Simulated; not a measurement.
# Which magnetic order has the lowest energy in KFeF₃?

KFeF₃ (space group Pm3̄m, No. 221); a = 4.120 Å. Several collinear patterns were run to self-consistency, and a Heisenberg model was made from the exchange couplings of one of them. Level: PBE+U, with U = 4.5 eV on Fe d.

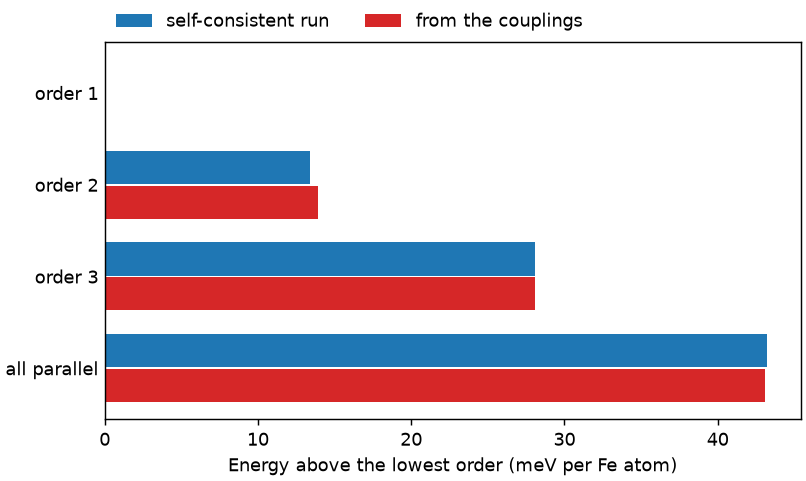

The table tells how many Fe neighbours at a given distance are antiparallel, for the strongest couplings that tell these orders apart (J in meV). Turning one neighbour from parallel to antiparallel adds 2J to the energy per atom.

| order | of 6 at 4.12 Å (J = −3.59) | of 12 at 5.83 Å (J = −0.03) | self-consistent (meV) | from couplings (meV) |
| --- | --- | --- | --- | --- |
| order 1 | 6 | 0 | 0.00 | 0.00 |
| order 2 | 4 | 8 | 13.4 | 13.9 |
| order 3 | 2 | 8 | 28.1 | 28.1 |
| all parallel | 0 | 0 | 43.2 | 43.1 |

Of the four collinear orders, order 1 is lowest, 13.4 meV under order 2. By the couplings that comes mainly from the neighbours at 4.12 Å, of which 6 point the other way in order 1 and 4 in order 2. The parallel order costs the most, 43.2 meV. Other patterns weren't tried. The couplings were taken from small rotations of the moments in the lowest state alone, yet they place the other orders to within 0.52 meV. In experiment too, the crystal is an antiferromagnet.

Values given without a source come from calculations.

Wall times of the underlying runs (PBE+U, spin-polarised, KFeF3, cutoff 420 eV), all on 4 threads of AMD EPYC 9R45 (Zen 5), shared host:

| run | atoms | k-mesh | wall time |
| --- | --- | --- | --- |
| SCF | 5 | 6×6×6 | 16 s |
| SCF | 10 | 3×6×6 | 2.1 s |
| SCF | 10 | 6×3×6 | 3.6 s |
| SCF | 10 | 6×6×3 | 3.8 s |
| SCF, exchange couplings and bands, from a saved state | 10 | 3×6×6 | 4.2 min |

Each time is that of one step. Some steps read the files of earlier runs, which need not all be listed here.
